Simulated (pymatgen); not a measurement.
# Sr₃Ti₂O₇: X-ray and neutron lines compared

Sr₃Ti₂O₇ (space group I4/mmm, No. 139); a = 3.899 Å and c = 20.400 Å. Both patterns were computed from this one structure by kinematic theory, for Ag Kα radiation (0.5609 Å) and neutrons of 2.41 Å (nuclear scattering alone). The axis Q = 4π sin θ/λ doesn’t depend on the wavelength, so lines of the same planes stand at the same place.

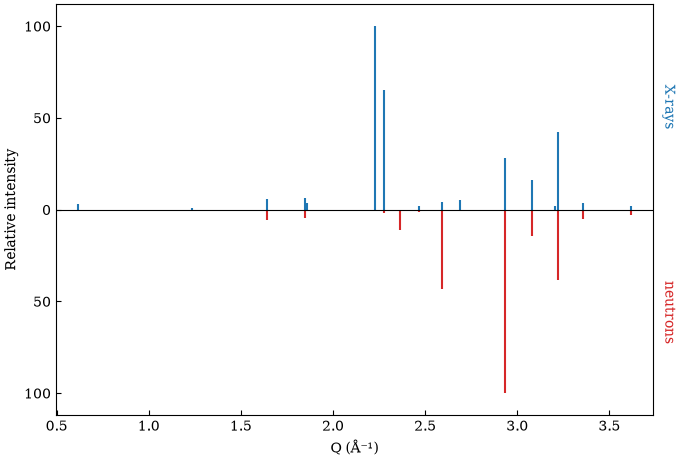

In the range that both cover, (105) (d = 2.819 Å) is the strongest line with X-rays and (116) (d = 2.141 Å) with neutrons. (116) goes from 28 % with X-rays to 100 % with neutrons. (105) goes from 100 % with X-rays to 1 % with neutrons. X-rays scatter from electrons, so Sr with 38 of them outweighs O with 8, and the atoms' scattering falls off towards high Q. Neutrons scatter from nuclei, without such a fall-off, and with scattering lengths that have nothing to do with the number of electrons: 7.0 fm for Sr, −3.4 fm for Ti and 5.8 fm for O. The negative sign of Ti means a phase opposite to that of the other nuclei. The X-ray pattern was computed with B factors of 0.9 to 2.0 Å², the neutron pattern with the atoms at rest. Both patterns are scaled to their strongest line in the range shown; lines under about 1 % are missing.

What the underlying runs cost (pymatgen, Sr3Ti2O7), all on 1 thread of Arm Neoverse V2, shared host:

| run | wall time |
| --- | --- |
| X-ray powder pattern | 1.3 s |
| neutron powder pattern | 1.3 s |
